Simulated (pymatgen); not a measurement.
# Reading strain from powder lines: TiO

TiO (space group P6̄2m, No. 189); a = 4.989 Å and c = 2.873 Å (computed by DFT). Kinematic patterns for Cu Kα₁ radiation (1.5406 Å), computed for this cell and for copies with all axes scaled by −2.0 % and −1.0 %.

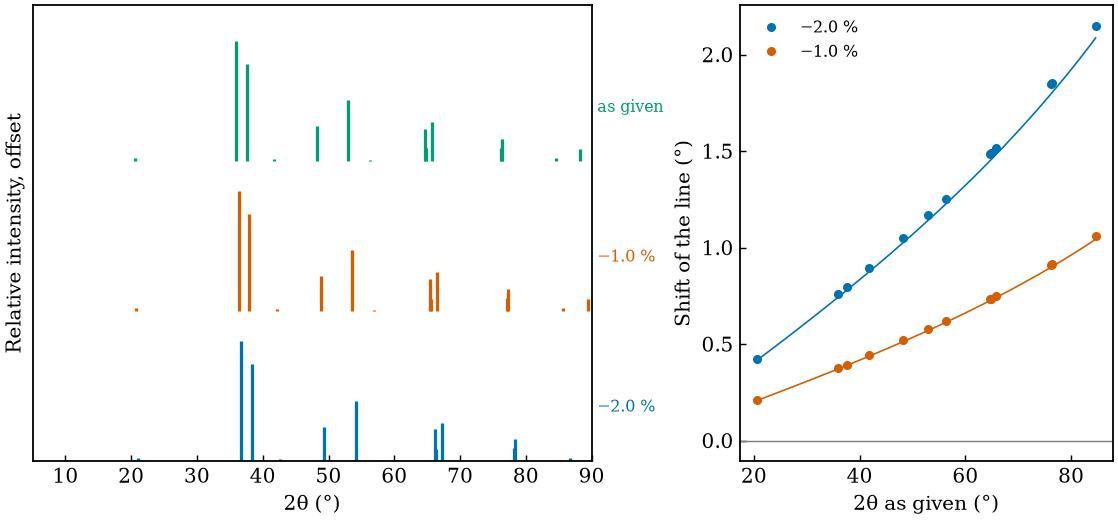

When every axis shrinks by 2.0 %, (100) at 20.54° moves by 0.42° and (221) at 84.64° by 2.15°. Differentiating Bragg's law gives Δ(2θ) = −2 tan θ · Δd/d (the curves on the right), so the same strain shifts lines at high angles most. That's why lattice constants are best taken from them. The structure is taken as given: this run doesn't tell whether it is the form that the compound takes at room conditions.

Measured cost of the runs behind these results (pymatgen, X-ray powder pattern, TiO): 3 runs, 1.4 to 1.5 s each, on 1 thread of Arm Neoverse V1, shared host.
